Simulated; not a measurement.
# Bands of HfO₂ along high-symmetry lines

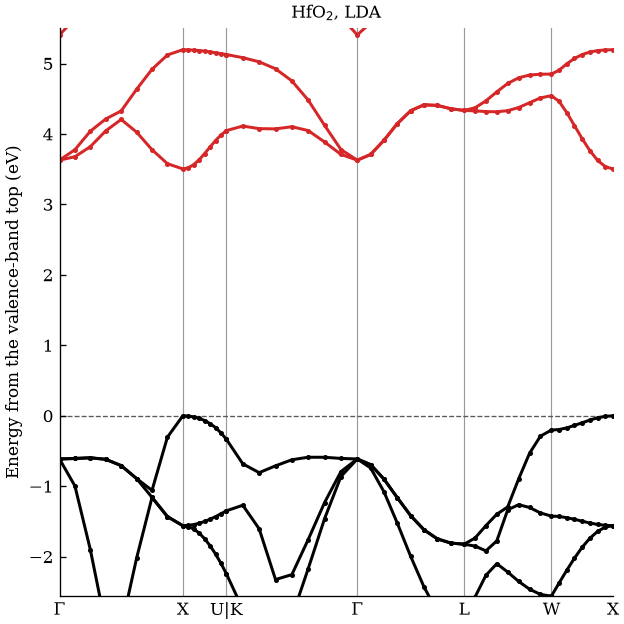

HfO₂, cubic, space group Fm3̄m (No. 225); a = 5.115 Å. The plot shows bands computed with LDA (a plane-wave cutoff of 420 eV and 8 × 8 × 8 k-points). Dots are the computed points. Zero is the top of the valence band.

Both band edges lie at X on this path. The smallest gap on the path, 3.50 eV, is a vertical one to within 0.01 eV. LDA as a rule gives too small a gap, so the measured one is probably larger. Spin–orbit coupling is left out; with Hf in the crystal it would split and shift some of these bands, gaps included. Pure HfO₂ takes this form only at high temperature.

```
point  highest filled (eV)  lowest empty (eV)  difference (eV)
    Γ                −0.61               3.63             4.24
    X                 0.00               3.50             3.50
    U                −0.34               4.05             4.38
    K                −0.34               4.05             4.38
    L                −1.82               4.33             6.16
    W                −0.20               4.54             4.75
```

Measured cost of the runs behind these results (LDA, HfO2, 3 atoms, k-mesh 8×8×8, cutoff 420 eV), all on 2 threads of Arm Neoverse V2, shared host:

| run | dense mesh | wall time |
| --- | --- | --- |
| SCF | – | 0.96 s |
| SCF, dense-mesh levels and bands, from a saved state | 20×20×20 | 3.9 s |
